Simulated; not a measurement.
**Run report: C5H12O2, molecular dynamics (part 1 of 3)**

C5H12O2, computed with RKS r2SCAN/6-31G*.

The geometry comes from this level: PBE0-D4/def2-TZVP.

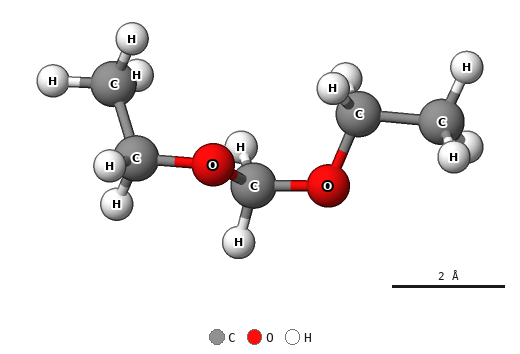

Fig. 1: The starting structure (ball-and-stick view, seen at a tilt). Bond lengths as drawn: C–C 1.51 to 1.52 Å, C–H 1.09 to 1.11 Å and C–O 1.37 to 1.42 Å.

Results in brief:

```csv
quantity,value
outcome,finished
mean temperature over the second half,489 K
trajectory,"50 steps, 50 fs"
ensemble,nvt_langevin
temperature in the input,700 K
time step,1 fs
potential energy (last step),−9467.0773 eV
SCF solution under orbital rotations (last step),stable
largest force (length of the vector) (last step),4.670 eV/Å
dipole moment (last step),1.34 D
hardware,"2 CPU threads, shared host"
wall time,3.3 min (CPU time 6.5 min)
peak memory,0.25 GiB
```

So short a trajectory is not equilibrated. The logged temperature at the start can lie below the typed one, since it is counted over all degrees of freedom. The mean temperature stays far from the 700 K of the thermostat over the second half: the run isn't equilibrated.

Input file:
```yaml
crystal:
  periodic: [false, false, false]
  atoms:
    - {symbol: C, position_ang: [-1.794005, -2.565297, -0.965539]}
    - {symbol: C, position_ang: [-0.945358, -1.503100, -0.317611]}
    - {symbol: O, position_ang: [-0.283808, -0.776886, -1.337890]}
    - {symbol: C, position_ang: [0.606909, 0.156920, -0.866740]}
    - {symbol: O, position_ang: [-0.088055, 1.209389, -0.250825]}
    - {symbol: C, position_ang: [0.756275, 2.174235, 0.336921]}
    - {symbol: C, position_ang: [1.228829, 1.790047, 1.725458]}
    - {symbol: H, position_ang: [-1.179133, -3.246231, -1.557327]}
    - {symbol: H, position_ang: [-2.319714, -3.145389, -0.203979]}
    - {symbol: H, position_ang: [-2.535776, -2.111606, -1.625509]}
    - {symbol: H, position_ang: [-1.558903, -0.823881, 0.283643]}
    - {symbol: H, position_ang: [-0.195109, -1.954175, 0.349555]}
    - {symbol: H, position_ang: [1.311510, -0.302582, -0.150122]}
    - {symbol: H, position_ang: [1.165761, 0.531614, -1.734968]}
    - {symbol: H, position_ang: [0.168404, 3.094012, 0.385108]}
    - {symbol: H, position_ang: [1.615241, 2.375625, -0.320392]}
    - {symbol: H, position_ang: [0.373568, 1.606035, 2.378766]}
    - {symbol: H, position_ang: [1.850087, 0.892185, 1.713780]}
    - {symbol: H, position_ang: [1.823270, 2.599081, 2.157682]}
basis:
  gaussian: {orbitals: "6-31G*"}
hamiltonian: {xc: {name: r2SCAN}}
md: {timestep: 1 fs, n_steps: 50, ensemble: nvt_langevin, temperature: 700, initial_velocities: maxwell_boltzmann, friction: 0.01, seed: 265}
```

Launch command:
```bash
dft run in.yaml --threads 2 --pin off --events-out ev --progress --plain --max-ram 32768MiB --backend cpu
```

What the program printed:
```
Functional definition: r2SCAN
  name "r2SCAN"
  cite "Furness, Kaplan, Ning, Perdew & Sun, J. Phys. Chem. Lett. 11, 8208 (2020) doi:10.1021/acs.jpclett.0c02405"
  cite "Furness, Kaplan, Ning, Perdew & Sun, J. Phys. Chem. Lett. 11, 9248 (2020) doi:10.1021/acs.jpclett.0c03077"
  parent r2scan
  parameter k0 = 0.174
  parameter k1 = 0.065
  parameter a1 = 4.9479
  exchange = r2scan_x(k0 = k0, k1 = k1, a1 = a1)
  correlation = r2scan_c
1641 factors; their error is unknown
mean field evaluation 1: about -9458.7869 eV, gradient 6.7e1 eV
mean field evaluation 2: about -9452.5292 eV, gradient 8.5e1 eV
mean field evaluation 4: about -9468.7191 eV, gradient 4.0e0 eV
mean field evaluation 8: about -9468.7559 eV, gradient 1.0e-1 eV
mean field evaluation 16: about -9468.6371 eV, gradient 3.4e-4 eV
mean field -9468.63713251 eV, -347.9659965468 hartree, gradient 9.5e-6 eV, S^2 0.000000; 0 other end points of the search recorded, 0 dependent functions left out
the calculation of the forces begins
reference -9468.63714155 eV, -347.9659968791 hartree; 29, 29 occupied and 100, 100 virtual orbitals, 1641 factors
md step     0: t =     0.00 fs  T =   663.2 K  F+E_penalty+E_count = -9468.63713251 eV  E_kin = 1.628676 eV  (30 SCF iters)
these checks for a lower state are left out or cut short: starts, cluster_reference, orbital_swaps, neighbouring_geometries, increment
1641 factors; their error is unknown
mean field -9468.46928166 eV, -347.9598281419 hartree, gradient 1.9e-5 eV, S^2 0.000000; 0 other end points of the search recorded, 0 dependent functions left out
the calculation of the forces begins
reference -9468.46929066 eV, -347.9598284727 hartree; 29, 29 occupied and 100, 100 virtual orbitals, 1641 factors
md step     1: t =     1.00 fs  T =   596.0 K  F+E_penalty+E_count = -9468.46928166 eV  E_kin = 1.463850 eV  (28 SCF iters)
[... from here on the SCF iterations and repeated set-up lines of each step are left out, up to the last step ...]
md step     2: t =     2.00 fs  T =   503.2 K  F+E_penalty+E_count = -9468.13358270 eV  E_kin = 1.235841 eV  (30 SCF iters)
md step     3: t =     3.00 fs  T =   395.2 K  F+E_penalty+E_count = -9467.87357867 eV  E_kin = 0.970708 eV  (30 SCF iters)
md step     4: t =     4.00 fs  T =   347.7 K  F+E_penalty+E_count = -9467.71173412 eV  E_kin = 0.853955 eV  (30 SCF iters)
md step     5: t =     5.00 fs  T =   304.1 K  F+E_penalty+E_count = -9467.56035009 eV  E_kin = 0.746843 eV  (30 SCF iters)
md step     6: t =     6.00 fs  T =   253.3 K  F+E_penalty+E_count = -9467.40391697 eV  E_kin = 0.622049 eV  (30 SCF iters)
md step     7: t =     7.00 fs  T =   220.3 K  F+E_penalty+E_count = -9467.32832914 eV  E_kin = 0.540996 eV  (30 SCF iters)
md step     8: t =     8.00 fs  T =   295.3 K  F+E_penalty+E_count = -9467.45006655 eV  E_kin = 0.725317 eV  (30 SCF iters)
md step     9: t =     9.00 fs  T =   436.4 K  F+E_penalty+E_count = -9467.75159278 eV  E_kin = 1.071723 eV  (30 SCF iters)
md step    10: t =    10.00 fs  T =   532.0 K  F+E_penalty+E_count = -9468.05937081 eV  E_kin = 1.306624 eV  (30 SCF iters)
md step    11: t =    11.00 fs  T =   601.6 K  F+E_penalty+E_count = -9468.17516331 eV  E_kin = 1.477473 eV  (29 SCF iters)
md step    12: t =    12.00 fs  T =   568.6 K  F+E_penalty+E_count = -9468.07002387 eV  E_kin = 1.396329 eV  (30 SCF iters)
md step    13: t =    13.00 fs  T =   552.8 K  F+E_penalty+E_count = -9467.92382734 eV  E_kin = 1.357733 eV  (29 SCF iters)
md step    14: t =    14.00 fs  T =   515.4 K  F+E_penalty+E_count = -9467.80823209 eV  E_kin = 1.265890 eV  (30 SCF iters)
md step    15: t =    15.00 fs  T =   456.1 K  F+E_penalty+E_count = -9467.64242789 eV  E_kin = 1.120141 eV  (29 SCF iters)
md step    16: t =    16.00 fs  T =   394.9 K  F+E_penalty+E_count = -9467.44859690 eV  E_kin = 0.969813 eV  (29 SCF iters)
md step    17: t =    17.00 fs  T =   365.3 K  F+E_penalty+E_count = -9467.31910251 eV  E_kin = 0.897045 eV  (31 SCF iters)
md step    18: t =    18.00 fs  T =   374.5 K  F+E_penalty+E_count = -9467.29526428 eV  E_kin = 0.919719 eV  (31 SCF iters)
md step    19: t =    19.00 fs  T =   412.8 K  F+E_penalty+E_count = -9467.38487268 eV  E_kin = 1.013749 eV  (31 SCF iters)
md step    20: t =    20.00 fs  T =   472.4 K  F+E_penalty+E_count = -9467.54645844 eV  E_kin = 1.160227 eV  (49 SCF iters)
md step    21: t =    21.00 fs  T =   570.2 K  F+E_penalty+E_count = -9467.71986964 eV  E_kin = 1.400330 eV  (30 SCF iters)
md step    22: t =    22.00 fs  T =   591.4 K  F+E_penalty+E_count = -9467.78618748 eV  E_kin = 1.452458 eV  (29 SCF iters)
md step    23: t =    23.00 fs  T =   568.3 K  F+E_penalty+E_count = -9467.69291558 eV  E_kin = 1.395761 eV  (31 SCF iters)
md step    24: t =    24.00 fs  T =   552.7 K  F+E_penalty+E_count = -9467.57575913 eV  E_kin = 1.357330 eV  (31 SCF iters)
md step    25: t =    25.00 fs  T =   520.6 K  F+E_penalty+E_count = -9467.50046440 eV  E_kin = 1.278665 eV  (30 SCF iters)
md step    26: t =    26.00 fs  T =   488.1 K  F+E_penalty+E_count = -9467.34685085 eV  E_kin = 1.198657 eV  (30 SCF iters)
md step    27: t =    27.00 fs  T =   387.0 K  F+E_penalty+E_count = -9467.12089126 eV  E_kin = 0.950416 eV  (30 SCF iters)
md step    28: t =    28.00 fs  T =   323.2 K  F+E_penalty+E_count = -9467.03247701 eV  E_kin = 0.793715 eV  (30 SCF iters)
md step    29: t =    29.00 fs  T =   351.6 K  F+E_penalty+E_count = -9467.10952409 eV  E_kin = 0.863480 eV  (30 SCF iters)
md step    30: t =    30.00 fs  T =   432.8 K  F+E_penalty+E_count = -9467.28264984 eV  E_kin = 1.062965 eV  (30 SCF iters)
md step    31: t =    31.00 fs  T =   532.2 K  F+E_penalty+E_count = -9467.54492314 eV  E_kin = 1.307063 eV  (30 SCF iters)
md step    32: t =    32.00 fs  T =   653.0 K  F+E_penalty+E_count = -9467.79763766 eV  E_kin = 1.603668 eV  (29 SCF iters)
md step    33: t =    33.00 fs  T =   638.6 K  F+E_penalty+E_count = -9467.87551247 eV  E_kin = 1.568448 eV  (29 SCF iters)
md step    34: t =    34.00 fs  T =   597.9 K  F+E_penalty+E_count = -9467.86290459 eV  E_kin = 1.468492 eV  (28 SCF iters)
md step    35: t =    35.00 fs  T =   575.8 K  F+E_penalty+E_count = -9467.85019891 eV  E_kin = 1.414142 eV  (29 SCF iters)
md step    36: t =    36.00 fs  T =   503.0 K  F+E_penalty+E_count = -9467.75511754 eV  E_kin = 1.235357 eV  (29 SCF iters)
md step    37: t =    37.00 fs  T =   433.7 K  F+E_penalty+E_count = -9467.57395522 eV  E_kin = 1.065108 eV  (30 SCF iters)
md step    38: t =    38.00 fs  T =   386.1 K  F+E_penalty+E_count = -9467.39210594 eV  E_kin = 0.948180 eV  (30 SCF iters)
md step    39: t =    39.00 fs  T =   323.8 K  F+E_penalty+E_count = -9467.27632669 eV  E_kin = 0.795206 eV  (30 SCF iters)
md step    40: t =    40.00 fs  T =   360.5 K  F+E_penalty+E_count = -9467.30535769 eV  E_kin = 0.885259 eV  (30 SCF iters)
md step    41: t =    41.00 fs  T =   430.5 K  F+E_penalty+E_count = -9467.49871326 eV  E_kin = 1.057240 eV  (30 SCF iters)
md step    42: t =    42.00 fs  T =   521.5 K  F+E_penalty+E_count = -9467.74227832 eV  E_kin = 1.280692 eV  (29 SCF iters)
md step    43: t =    43.00 fs  T =   581.8 K  F+E_penalty+E_count = -9467.86036995 eV  E_kin = 1.428907 eV  (29 SCF iters)
md step    44: t =    44.00 fs  T =   581.1 K  F+E_penalty+E_count = -9467.83725210 eV  E_kin = 1.427189 eV  (29 SCF iters)
md step    45: t =    45.00 fs  T =   602.8 K  F+E_penalty+E_count = -9467.83072557 eV  E_kin = 1.480474 eV  (30 SCF iters)
md step    46: t =    46.00 fs  T =   625.0 K  F+E_penalty+E_count = -9467.85129868 eV  E_kin = 1.534910 eV  (30 SCF iters)
md step    47: t =    47.00 fs  T =   601.5 K  F+E_penalty+E_count = -9467.71993696 eV  E_kin = 1.477269 eV  (29 SCF iters)
md step    48: t =    48.00 fs  T =   522.5 K  F+E_penalty+E_count = -9467.44062471 eV  E_kin = 1.283254 eV  (31 SCF iters)
md step    49: t =    49.00 fs  T =   386.4 K  F+E_penalty+E_count = -9467.19380369 eV  E_kin = 0.948862 eV  (31 SCF iters)
these checks for a lower state are left out or cut short: starts, cluster_reference, orbital_swaps, neighbouring_geometries, increment
1641 factors; their error is unknown
mean field -9467.07727443 eV, -347.9086728197 hartree, gradient 1.2e-5 eV, S^2 0.000000; 0 other end points of the search recorded, 0 dependent functions left out
the calculation of the forces begins
reference -9467.07728342 eV, -347.9086731503 hartree; 29, 29 occupied and 100, 100 virtual orbitals, 1641 factors
1641 factors; their error is unknown
mean field evaluation 416: about -9467.0773 eV, gradient 1.2e-2 eV
mean field -9467.07727443 eV, -347.9086728197 hartree, gradient 1.2e-5 eV, S^2 0.000000; 1 other end points of the search recorded, 0 dependent functions left out
the calculation of the forces begins
reference -9467.07728342 eV, -347.9086731503 hartree; 29, 29 occupied and 100, 100 virtual orbitals, 1641 factors
md step    50: t =    50.00 fs  T =   357.6 K  F+E_penalty+E_count = -9467.07727443 eV  E_kin = 0.878324 eV  (49 SCF iters)
```

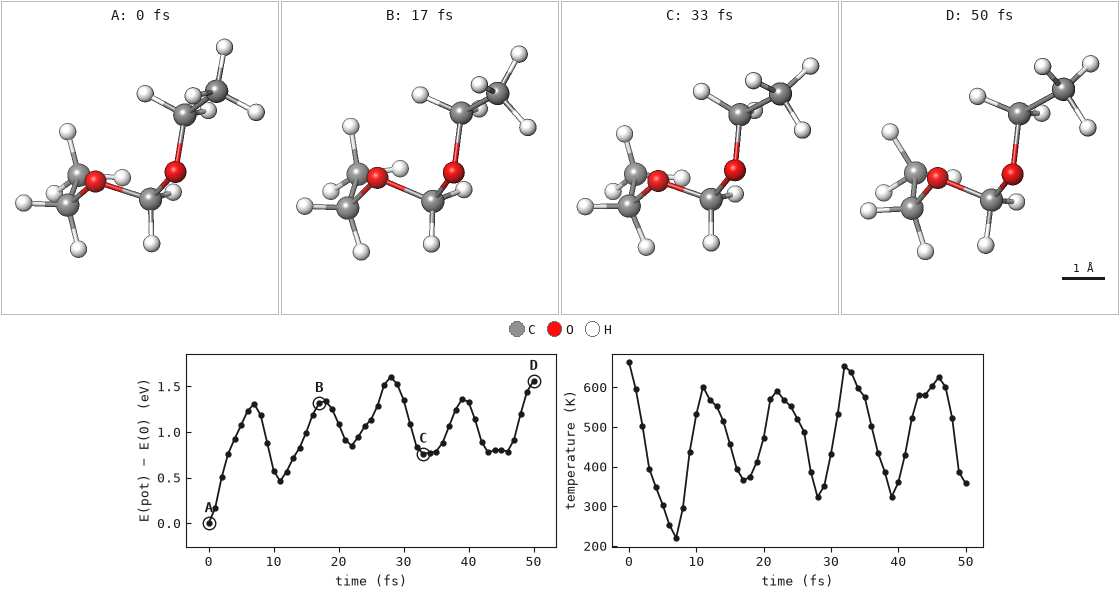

Fig. 2: Frames of the molecular dynamics (ball-and-stick, seen at a tilt) above the curves, on which the letters mark them. The trajectory kept here has 51 frames over 50 fs. The temperature starts at 663 K, ranges from 220 to 663 K and averages 489 K over the second half. The potential energy ends 1.560 eV above its first value. After an unweighted best fit of the last frame on the first, the root-mean-square displacement is 0.35 Å, and H9 has moved furthest (0.77 Å).

```
Total energy: -9467.07728342 eV, -347.9086731503 hartree
Atom 0 at    -1.602869    -2.683997    -0.932893 Å, force     0.795425     1.423070    -0.915857 eV/Å
Atom 1 at    -0.955617    -1.357673    -0.377323 Å, force     1.343518    -0.821515    -1.544891 eV/Å
Atom 2 at    -0.469331    -0.523821    -1.520714 Å, force    -1.141437    -1.646350    -0.171052 eV/Å
Atom 3 at     0.455444     0.343254    -1.125501 Å, force     2.411083     1.917478     1.106129 eV/Å
Atom 4 at    -0.115687     1.233426    -0.160456 Å, force     0.626021     0.421644    -0.524484 eV/Å
Atom 5 at     0.815325     2.249542     0.185197 Å, force     0.619230    -0.778845     2.516600 eV/Å
Atom 6 at     1.451664     1.910961     1.624710 Å, force    -2.066051     4.188054     0.021303 eV/Å
Atom 7 at    -1.182011    -2.775610    -2.014687 Å, force    -0.924995    -0.146832     1.748213 eV/Å
Atom 8 at    -1.161634    -3.478033    -0.290210 Å, force    -0.850364     0.025171    -0.556020 eV/Å
Atom 9 at    -2.726862    -2.615263    -0.918181 Å, force     1.077136    -0.459487    -0.114517 eV/Å
Atom 10 at    -1.639577    -0.703677     0.181269 Å, force     0.481987    -0.444141     0.426416 eV/Å
Atom 11 at     0.014156    -1.715917     0.098354 Å, force    -1.223148     0.955570     0.367671 eV/Å
Atom 12 at     1.459344    -0.045883    -0.732128 Å, force    -1.080689    -0.745300     0.456316 eV/Å
Atom 13 at     0.904860     0.992743    -1.895686 Å, force    -1.027818    -0.256533    -1.078306 eV/Å
Atom 14 at     0.272875     3.162905     0.344257 Å, force    -0.670632     0.585582    -0.055431 eV/Å
Atom 15 at     1.595240     2.501899    -0.554280 Å, force    -0.109139    -0.605723    -0.211958 eV/Å
Atom 16 at     0.527938     1.925866     2.374230 Å, force     2.137797    -1.359784    -1.356545 eV/Å
Atom 17 at     2.290902     1.248200     1.602020 Å, force    -0.142504    -1.404859     0.444295 eV/Å
Atom 18 at     1.930433     2.891609     1.974434 Å, force    -0.255420    -0.847200    -0.557882 eV/Å
Dipole moment:     0.212750    -0.039244     0.177528 e Å
```

Trajectory as extended XYZ (Å, eV, eV/Å), 25 of the 51 frames kept, from step=0 to step=50:
```
19
Properties=species:S:1:pos:R:3:forces:R:3 step=0 time_fs=0.0 energy=-9468.63713 temperature=663.2
C    -1.7940   -2.5653   -0.9655   -0.0624  -0.0791  -0.0622
C    -0.9454   -1.5031   -0.3176   -0.0475   0.0068   0.2761
O    -0.2838   -0.7769   -1.3379   -0.0857  -0.0804  -0.5383
C     0.6069    0.1569   -0.8667    0.2679  -0.0088   0.0473
O    -0.0881    1.2094   -0.2508   -0.5315   0.0377   0.0330
C     0.7563    2.1742    0.3369    0.1307   0.1764  -0.0102
C     1.2288    1.7900    1.7255    0.0474  -0.0190   0.1013
H    -1.1791   -3.2462   -1.5573    0.0879  -0.0784  -0.0832
H    -2.3197   -3.1454   -0.2040   -0.0672  -0.0741   0.1005
H    -2.5358   -2.1116   -1.6255   -0.0875   0.0655  -0.0922
H    -1.5589   -0.8239    0.2836   -0.0765   0.0933   0.0943
H    -0.1951   -1.9542    0.3496    0.1071  -0.0706   0.1191
H     1.3115   -0.3026   -0.1501    0.1496  -0.0799   0.1033
H     1.1658    0.5316   -1.7350    0.0763   0.0183  -0.1421
H     0.1684    3.0940    0.3851   -0.0943   0.1077   0.0026
H     1.6152    2.3756   -0.3204    0.1432   0.0373  -0.0985
H     0.3736    1.6060    2.3788   -0.1193  -0.0338   0.0774
H     1.8501    0.8922    1.7138    0.0777  -0.1247   0.0014
H     1.8233    2.5991    2.1577    0.0842   0.1060   0.0705
19
Properties=species:S:1:pos:R:3:forces:R:3 step=2 time_fs=2.0 energy=-9468.13358 temperature=503.2
C    -1.8033   -2.5812   -0.9750   -0.0831   2.3014   0.5025
C    -0.9397   -1.4640   -0.3179   -1.0153  -1.5074   0.5607
O    -0.2986   -0.7758   -1.3372    0.7923   0.5475  -1.1247
C     0.6050    0.1444   -0.8729    0.9685   1.0261  -0.1770
O    -0.0889    1.1892   -0.2422   -0.5546   0.6682   0.3816
C     0.7588    2.1648    0.3428   -0.5608   1.7003  -0.0151
C     1.2276    1.7939    1.7297    2.2432  -0.7289  -2.3755
H    -1.1174   -3.1854   -1.5111    0.5230  -0.7376  -1.1170
H    -2.2322   -3.2059   -0.1987   -0.5688   0.0035   0.1529
H    -2.5516   -2.0530   -1.6342    0.5156  -0.9867   0.5350
H    -1.5673   -0.7843    0.2777    0.1632  -0.0822   0.1272
H    -0.1696   -1.9496    0.3056   -0.1203   0.1296   0.3719
H     1.3823   -0.2255   -0.1895   -0.1865  -0.8658   0.4828
H     1.2211    0.5567   -1.6948   -0.5574  -0.1553  -0.5183
H     0.1944    3.1587    0.4486    0.2635  -1.3699  -0.4817
H     1.5965    2.3845   -0.3255    0.3057  -0.0230  -0.2273
H     0.3879    1.6552    2.2877   -2.4151  -0.9058   2.0473
H     1.8808    0.9078    1.6491   -0.3781  -0.0164   0.4823
H     1.8082    2.5674    2.1700    0.6650   1.0023   0.3926
```

Hardware: 2 threads of AMD EPYC 7R13. The machine was shared, and the program was a development build.
